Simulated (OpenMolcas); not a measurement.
# Au⁶⁺ among point charges: CASSCF and CASPT2 levels and susceptibility

Aim: the splitting of the states of Au⁶⁺ in the field of 4 point charges, its lowest levels with spin-orbit coupling and its magnetic susceptibility.

The numbers are computed with OpenMolcas 26.06 (state-averaged CASSCF and CASPT2, spin-orbit coupling by RASSI with atomic mean-field integrals), except any that are marked as measured or tabulated.

## Step 1: The system

```
Species                           : Au⁶⁺ (gold, Z = 79, 73 electrons)
Basis                             : ANO-RCC-VDZP [7s6p4d2f], 59 functions
Scalar Hamiltonian                : DKH2, point nucleus
Inactive shells                   : 1s 2s 2p 3s 3p 3d 4s 4p 4d 4f 5s 5p
Active space                      : 5 electrons in 5 orbitals (5d)
Some configurations of this space : 5d⁵
Orbitals                          : optimised for each spin and parity, averaged over all roots
```

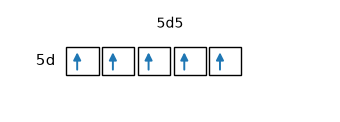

Outer shells as boxes.

The ion sits among 4 point charges of -2 e arranged as a tetrahedron (Td), 1.61 Å from the ion.

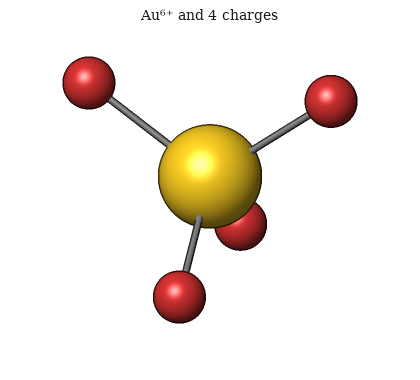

The ion and the point charges (red).

The work runs as a chain of OpenMolcas steps in one folder; each step below is one input file. Labels, J, g values, rates, χT and fits are worked out afterwards by a script from the matrices that RASSI stores.

## Step 2: GATEWAY and SEWARD: basis and integrals

The input, a.inp:

```
&GATEWAY
Coord
1

Au 0.0 0.0 0.0
Basis=ANO-RCC-VDZP
Group=NoSym
NoMove
AngMom=0.0 0.0 0.0
AMFI
XField
4 Angstrom 0
0.929534 0.929534 0.929534 -2.000000
0.929534 -0.929534 -0.929534 -2.000000
-0.929534 0.929534 -0.929534 -2.000000
-0.929534 -0.929534 0.929534 -2.000000
&SEWARD
```

On the command line:

```bash
> OMP_NUM_THREADS=1 MOLCAS_MEM=1689 MOLCAS_PROJECT=a pymolcas a.inp > a.log
```

The program printed:

```text
Basis set label: AU.ANO-RCC...7S6P4D2F.

      Electronic valence basis set:
      ------------------
      Associated Effective Charge  79.000000 au
      Associated Actual Charge     79.000000 au
      Nuclear Model: Point charge

      Shell  nPrim  nBasis  Cartesian Spherical Contaminant
         s      24       7        X
         p      21       6        X
         d      15       4                 X
         f      11       2                 X
                  Relativistic Douglas-Kroll-Hess integrals:
                    - DKH order of Hamiltonian: 2
                    - DKH order of Properties : 0
                  Atomic mean-field integrals
```

## Step 3: CASSCF: sextets, 1 root

The input, a.inp:

```
&RASSCF
FileOrb=start.orb
Symmetry=1
Spin=6
nActEl=5 0 0
Inactive=34
Ras2=5
CIRoot=1 1 1
SDav=1
CIMx=300
Iter=120 100
PrWF=0.3
OrbListing=Nothing
MaxOrb=0
>>> COPY $Project.JobIph JOB001
```

start.orb holds the contracted functions of the basis, ordered by shell, or the orbitals of the step before.

The program printed:

```text
Wave function specifications:
      -----------------------------

      Number of closed shell electrons          68
      Number of electrons in active shells       5
      Max number of holes in RAS1 space          0
      Max nr of electrons in RAS3 space          0
      Number of inactive orbitals               34
      Number of active orbitals                  5
      Number of secondary orbitals              20
      Spin quantum number                      2.5
      State symmetry                             1
Orbital specifications:
      -----------------------

      Symmetry species                           1
                                                 a
      Frozen orbitals                            0
      Inactive orbitals                         34
      Active orbitals                            5
      RAS1 orbitals                              0
      RAS2 orbitals                              5
      RAS3 orbitals                              0
      Secondary orbitals                        20
      Deleted orbitals                           0
      Number of basis functions                 59
      Number of CSFs                             1
      Number of root(s) required                 1
      Iter CI   SX   CI       RASSCF       Energy    max ROT     max BLB   max BLB  Level Ln srch  Step   QN
          iter iter root      energy       change     param      element    value   shift minimum  type update
 Nr of preliminary CI iterations:   1
      Total energies have been shifted. Add               -18000.00 au
        1   1    7    1  -999.78954958    0.00E+00   2.28E-01*  36  49 1  6.17E-01*  0.00   0.00    SX    NO
        2   1    7    1 -1000.71753691   -9.28E-01*  3.48E-02   27  56 1 -1.27E-01*  0.00   0.00    SX    NO
        3   1    6    1 -1000.74637733   -2.88E-02*  2.00E-03   16  45 1  1.29E-02*  0.00   0.00    SX    NO
        4   1    6    1 -1000.74652139   -1.44E-04* -4.72E-04   32  45 1  2.06E-03*  0.00   0.00    SX    NO
        5   1    5    1 -1000.74652643   -5.04E-06*  1.46E-04   25  54 1  5.76E-04*  0.00   0.79    QN   YES
        6   1    4    1 -1000.74652692   -4.87E-07* -5.42E-06   33  51 1  1.73E-05   0.00   1.02    QN   YES
        7   1    3    1 -1000.74652692   -7.82E-10   5.41E-07   32  49 1  1.52E-06   0.00   1.08    QN   YES
      Convergence after  7 iterations
        8   1    3    1 -1000.74652692    0.00E+00   5.41E-07   34  47 1 -7.10E-08   0.00   1.08    QN   YES
      Natural orbitals and occupation numbers for root  1
      sym 1:   1.000000   1.000000   1.000000   1.000000   1.000000
::    RASSCF root number  1 Total energy: -19000.74652692
```

## Step 4: CASSCF: quartets, 24 roots

The input, a.inp:

```
&RASSCF
FileOrb=start.orb
Symmetry=1
Spin=4
nActEl=5 0 0
Inactive=34
Ras2=5
CIRoot=24 24 1
SDav=24
CIMx=300
Iter=120 100
PrWF=0.3
OrbListing=Nothing
MaxOrb=0
>>> COPY $Project.JobIph JOB002
```

The program printed, shortened:

```text
[...]
      Number of active orbitals                  5
[...]
      Spin quantum number                      1.5
[...]
      Active orbitals                            5
[...]
      Number of CSFs                            24
      Number of root(s) required                24
[...]
      Convergence after  7 iterations
[...]
      Natural orbitals and occupation numbers for root  1
      sym 1:   0.355332   0.982887   1.661015   0.794560   1.206205
      Natural orbitals and occupation numbers for root  2
      sym 1:   0.523425   0.999614   1.388894   0.609424   1.478643
      Natural orbitals and occupation numbers for root  3
      sym 1:   0.769912   0.368045   1.229589   0.994648   1.637806
::    RASSCF root number  1 Total energy: -19000.61666165
::    RASSCF root number  2 Total energy: -19000.61666165
::    RASSCF root number  3 Total energy: -19000.61666165
[...]
::    RASSCF root number 21 Total energy: -19000.50354418
::    RASSCF root number 22 Total energy: -19000.49724686
::    RASSCF root number 23 Total energy: -19000.49724686
::    RASSCF root number 24 Total energy: -19000.49724686
```

## Step 5: CASSCF: doublets, 75 roots

The input, a.inp:

```
&RASSCF
FileOrb=start.orb
Symmetry=1
Spin=2
nActEl=5 0 0
Inactive=34
Ras2=5
CIRoot=75 75 1
SDav=75
CIMx=300
Iter=120 100
PrWF=0.3
OrbListing=Nothing
MaxOrb=0
>>> COPY $Project.JobIph JOB003
```

On the command line:

```bash
> OMP_NUM_THREADS=1 MOLCAS_MEM=1689 MOLCAS_PROJECT=a pymolcas a.inp > a.log
```

The program printed, shortened:

```text
[...]
      Number of active orbitals                  5
[...]
      Spin quantum number                      0.5
[...]
      Active orbitals                            5
[...]
      Number of CSFs                            75
      Number of root(s) required                75
[...]
      Convergence after  6 iterations
[...]
      Natural orbitals and occupation numbers for root  1
      sym 1:   0.931934   0.235121   1.856541   0.230332   1.746072
      Natural orbitals and occupation numbers for root  2
      sym 1:   0.216895   0.228225   1.758269   0.944129   1.852482
      Natural orbitals and occupation numbers for root  3
      sym 1:   0.219603   0.211941   1.764925   0.952544   1.850987
::    RASSCF root number  1 Total energy: -19000.56294068
::    RASSCF root number  2 Total energy: -19000.56294068
::    RASSCF root number  3 Total energy: -19000.56294068
[...]
::    RASSCF root number 27 Total energy: -19000.49253670
::    RASSCF root number 28 Total energy: -19000.49253670
::    RASSCF root number 29 Total energy: -19000.49170898
::    RASSCF root number 30 Total energy: -19000.49170898
```

## Step 6: RASSI: spin-orbit coupling between the states

The input, a.inp:

```
&RASSI
NrOfJobIphs=3 1 24 75
1
1 2 3 4 5 6 7 8 9 10 11 12 13 14 15 16 17 18 19 20 21 22 23 24
1 2 3 4 5 6 7 8 9 10 11 12 13 14 15 16 17 18 19 20 21 22 23 24 25 26 27
28 29 30 31 32 33 34 35 36 37 38 39 40 41 42 43 44 45 46 47 48 49 50 51
52 53 54 55 56 57 58 59 60 61 62 63 64 65 66 67 68 69 70 71 72 73 74 75
IphNames
JOB001
JOB002
JOB003
EJob
SpinOrbit
DIPRint=1.0
SOCoupling=1000.0
Subsets=2
Property=9
'ANGMOM' 1 'ANGMOM' 2 'ANGMOM' 3 'MLTPL  1' 1 'MLTPL  1' 2 'MLTPL  1' 3
'AMFI' 1 'AMFI' 2 'AMFI' 3
SOProperty=3
'ANGMOM' 1 'ANGMOM' 2 'ANGMOM' 3
```

The program printed:

```text
SPIN-FREE ENERGIES:
  (Shifted by EMIN (a.u.) =     -19000.7465269170)

 SF State       Relative EMIN(au)   Rel lowest level(eV)    D:o, cm**(-1)      L_eff

     1             0.0000000000        0.0000000000              0.0000         0.0
     2             0.1298652645        3.5338138717          28502.1310         3.4
     3             0.1298652645        3.5338138717          28502.1310         3.4
     4             0.1298652645        3.5338138717          28502.1310         3.4
     5             0.1415086555        3.8506466813          31057.5600         3.9
     6             0.1415086555        3.8506466813          31057.5600         3.9
     7             0.1415086555        3.8506466813          31057.5600         3.9
     8             0.1452016554        3.9511383294          31868.0798         4.0
     9             0.1456709359        3.9639081010          31971.0750         4.0
    10             0.1456709359        3.9639081010          31971.0750         4.0
    11             0.1726713527        4.6986268726          37896.9815         2.1
    12             0.1726713527        4.6986268726          37896.9815         2.1
    13             0.1726713527        4.6986268726          37896.9815         2.1
    14             0.1784375507        4.8555331129          39162.5157         2.0
    15             0.1784375507        4.8555331129          39162.5157         2.0
    26             0.1835862334        4.9956359063          40292.5209         5.2
    27             0.1835862334        4.9956359063          40292.5209         5.2
    28             0.1835862334        4.9956359063          40292.5209         5.2
    16             0.1846458574        5.0244697445          40525.0815         2.1
    17             0.1846458574        5.0244697445          40525.0815         2.1
    18             0.1846458574        5.0244697445          40525.0815         2.1
    29             0.1959238080        5.3313584155          43000.3055         5.4
    30             0.1969791108        5.3600746676          43231.9177         5.7
    31             0.1969791108        5.3600746676          43231.9177         5.7
    32             0.1969791108        5.3600746676          43231.9177         5.7
    33             0.2016315775        5.4866747352          44253.0161         5.6
    34             0.2016315775        5.4866747352          44253.0161         5.6
    35             0.2016315775        5.4866747352          44253.0161         5.6
    36             0.2052009176        5.5838014269          45036.3957         5.8
    37             0.2052009176        5.5838014269          45036.3957         5.8
    38             0.2084782845        5.6729831227          45755.6946         6.0
    39             0.2226426077        6.0584139936          48864.4043         4.0
    40             0.2226426077        6.0584139936          48864.4043         4.0
    41             0.2226426077        6.0584139936          48864.4043         4.0
    42             0.2298232583        6.2538094507          50440.3749         3.2
    43             0.2298232583        6.2538094507          50440.3749         3.2
    44             0.2362328554        6.4282234722          51847.1189         3.6
    45             0.2362328554        6.4282234722          51847.1189         3.6
    46             0.2362328554        6.4282234722          51847.1189         3.6
    19             0.2395079630        6.5173436894          52565.9219         3.0
Eigenvalues of complex Hamiltonian:
   -----------------------------------
  (Shifted by EMIN (a.u.) =     -19000.7465269170)

 SO State       Relative EMIN(au)   Rel lowest level(eV)    D:o, cm**(-1)     J-value

     1            -0.0341239489        0.0000000000              0.0000         1.8
     2            -0.0341239489        0.0000000000              0.0000         2.4
     3            -0.0341239489        0.0000000000              0.0000         2.0
     4            -0.0341239489        0.0000000000              0.0000         1.6
     5            -0.0335457949        0.0157323711            126.8901         2.0
     6            -0.0335457949        0.0157323711            126.8901         2.0
     7             0.0566698202        2.4706243178          19926.9290         1.9
     8             0.0566698202        2.4706243179          19926.9290         2.3
     9             0.0566698202        2.4706243178          19926.9290         1.8
    10             0.0566698202        2.4706243179          19926.9290         2.3
    11             0.0739228860        2.9401041563          23713.5393         2.3
    12             0.0739228860        2.9401041563          23713.5393         2.3
    13             0.0978021732        3.5898926625          28954.4370         2.7
    14             0.0978021732        3.5898926625          28954.4370         2.7
    15             0.0984960548        3.6087741435          29106.7264         2.7
    16             0.0984960548        3.6087741435          29106.7264         2.7
    17             0.0984960548        3.6087741436          29106.7264         2.7
    18             0.0984960548        3.6087741436          29106.7264         2.7
    19             0.1025525326        3.7191565294          29997.0204         2.5
    20             0.1025525326        3.7191565294          29997.0204         2.5
    21             0.1062505963        3.8197859669          30808.6515         3.3
    22             0.1062505963        3.8197859669          30808.6515         3.3
    23             0.1062505963        3.8197859670          30808.6515         3.2
    24             0.1062505963        3.8197859670          30808.6515         3.2
    25             0.1099654265        3.9208716483          31623.9626         4.2
    26             0.1099654265        3.9208716483          31623.9626         4.2
    27             0.1114306010        3.9607410754          31945.5312         4.0
    28             0.1114306010        3.9607410755          31945.5312         4.1
    29             0.1114306010        3.9607410754          31945.5312         4.1
    30             0.1114306010        3.9607410755          31945.5312         4.1
    31             0.1115113887        3.9629394227          31963.2620         3.6
    32             0.1115113887        3.9629394227          31963.2620         3.6
    33             0.1144651138        4.0433143771          32611.5298         3.5
    34             0.1144651138        4.0433143771          32611.5298         3.5
    35             0.1151412992        4.0617143183          32759.9353         3.6
    36             0.1151412992        4.0617143184          32759.9353         3.3
    37             0.1151412992        4.0617143184          32759.9353         3.3
    38             0.1151412992        4.0617143183          32759.9353         3.6
    39             0.1224776821        4.2613474679          34370.0852         3.2
    40             0.1224776821        4.2613474679          34370.0852         3.2
    41             0.1233253294        4.2844131257          34556.1223         3.3
Weights of the five most important spin-orbit-free states for each spin-orbit state.

 SO State  Total energy (au)           Spin-free states, spin, and weights
 -------------------------------------------------------------------------------------------------------
    1        -0.034124       1 2.5  0.7807   18 1.5  0.0397   16 1.5  0.0337   17 1.5  0.0294    4 1.5  0.0248
    2        -0.034124       1 2.5  0.7807   16 1.5  0.0357   17 1.5  0.0336   18 1.5  0.0335    2 1.5  0.0279
    3        -0.034124       1 2.5  0.7807   17 1.5  0.0441   18 1.5  0.0332    4 1.5  0.0267    3 1.5  0.0262
    4        -0.034124       1 2.5  0.7807   16 1.5  0.0421   18 1.5  0.0307   17 1.5  0.0300    2 1.5  0.0266
    5        -0.033546       1 2.5  0.7950   18 1.5  0.0341   17 1.5  0.0341   16 1.5  0.0341    3 1.5  0.0222
    6        -0.033546       1 2.5  0.7950   16 1.5  0.0341   17 1.5  0.0341   18 1.5  0.0341    2 1.5  0.0222
    7         0.056670       1 2.5  0.0959    2 1.5  0.0861    3 1.5  0.0642    4 1.5  0.0593   28 0.5  0.0424
    8         0.056670       1 2.5  0.0959    4 1.5  0.0810    3 1.5  0.0751    2 1.5  0.0536   39 0.5  0.0446
    9         0.056670       1 2.5  0.0959    2 1.5  0.0833    3 1.5  0.0638    4 1.5  0.0625   40 0.5  0.0432
   10         0.056670       1 2.5  0.0959    4 1.5  0.0767    3 1.5  0.0764    2 1.5  0.0565   39 0.5  0.0455
   11         0.073923       1 2.5  0.0867   29 0.5  0.0628   15 1.5  0.0555   14 1.5  0.0555   50 0.5  0.0420
   12         0.073923       1 2.5  0.0867   29 0.5  0.0628   14 1.5  0.0555   15 1.5  0.0555   50 0.5  0.0420
```

Time for these steps: 34 s (1 thread of Arm Neoverse V1, shared host).

States without spin-orbit coupling:

```csv
state,degeneracy,E (cm-1),free-ion L (%)
6A1,1,0,S (100)
4T1,3,28502,G (73)
4T2,3,31058,G (95)
4A1,1,31868,G (100)
4E,2,31971,G (100)
4T2,3,37897,D (91)
4E,2,39163,D (100)
2T2,3,40293,I (57)
4T1,3,40525,P (74)
2A2,1,43000,I (77)
2T1,3,43232,I (82)
2T2,3,44253,I (82)
2E,2,45036,I (90)
2A1,1,45756,I (100)
2T2,3,48864,D (44)
2E,2,50440,D (70)
2T1,3,51847,F (60)
4A2,1,52566,F (100)
4T1,3,53329,F (98)
2T2,3,53800,G (42)
4T2,3,54711,F (90)
2A2,1,55181,F (78)
2T1,3,55744,H (73)
2E,2,55926,G (68)
```

With spin-orbit coupling:

```
E (cm-1)  Degeneracy  Label  2S+1               g
     0.0           4     Γ8     6                
   126.9           2     Γ7     6  3.17 3.17 3.17
   19927           4     Γ8     4                
   23714           2     Γ7     4  1.68 1.68 1.68
   28954           2     Γ6     4  0.76 0.76 0.76
   29107           4     Γ8     4                
   29997           2     Γ7     4  0.26 0.26 0.26
   30809           4     Γ8     4                
   31624           2     Γ6     4  2.75 2.75 2.75
   31946           4     Γ8     4                
   31963           2     Γ7     4  0.54 0.54 0.54
   32612           2     Γ6     4  0.83 0.83 0.83
   32760           4     Γ8     4                
   34370           2     Γ7     4  1.79 1.79 1.79
   34556           4     Γ8     4                
   34979           4     Γ8     4                
   36345           4     Γ8     4                
   38725           2     Γ6     4  1.62 1.62 1.62
   39325           2     Γ7     4  3.30 3.30 3.30
   42440           4     Γ8     4                
   44322           2     Γ6     4  2.83 2.83 2.83
   45015           4     Γ8     4                
   45327           2     Γ7     4  1.84 1.84 1.84
   45487           4     Γ8     2
```

The table of states holds 24 of 43 computed; the rest, higher up, is left out. Principal g values are given for doublets only; a zero marks a field direction without first-order Zeeman splitting.

Powder χT (cm³ K/mol): 2.46 at 2 K, 2.51 at 5 K, 2.59 at 10 K, 2.75 at 20 K, 3.20 at 50 K, 3.60 at 100 K, 3.75 at 150 K, 3.82 at 200 K, 3.86 at 250 K, 3.88 at 300 K.

A ligand-field fit to the states below 45000 cm-1 gives 10Dq = -5958 cm-1, B = 1028 cm-1 and C = 4322 cm-1 (C/B = 4.20), with a deviation of 51 cm-1.

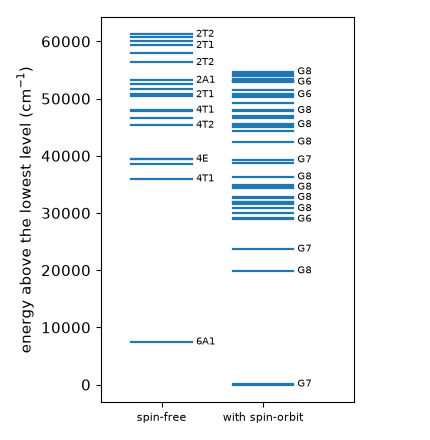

The states in the field without (left) and with (right) spin-orbit coupling.

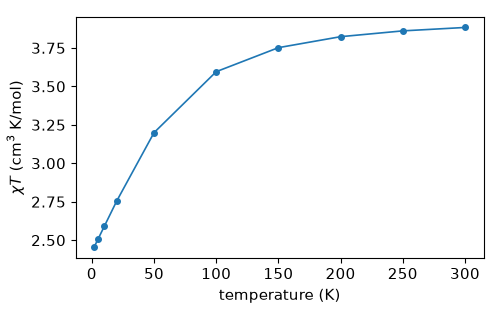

χT against temperature.

Orbitals of the lowest block (energies include the constant potential of the surroundings):

```
shell     space  energy (hartree)  mean occupation  ⟨r²⟩ (bohr²)
   1s  inactive        -2976.6515            2.000      0.000362
   2s  inactive         -531.7720            2.000       0.00591
   2p  inactive         -462.2861            6.000       0.00497
   3s  inactive         -128.5546            2.000        0.0385
   3p  inactive         -107.9248            6.000        0.0394
   3d  inactive          -84.7115           10.000        0.0329
   4s  inactive          -29.7625            2.000         0.187
   4p  inactive          -22.8385            6.000         0.212
   4d  inactive          -14.1182           10.000         0.242
   4f  inactive           -4.4569           14.000         0.293
   5s  inactive           -5.2345            2.000         0.974
   5p  inactive           -3.2127            6.000          1.22
   5d      RAS2                              5.000          1.92
```

[end of part 1 of 2]
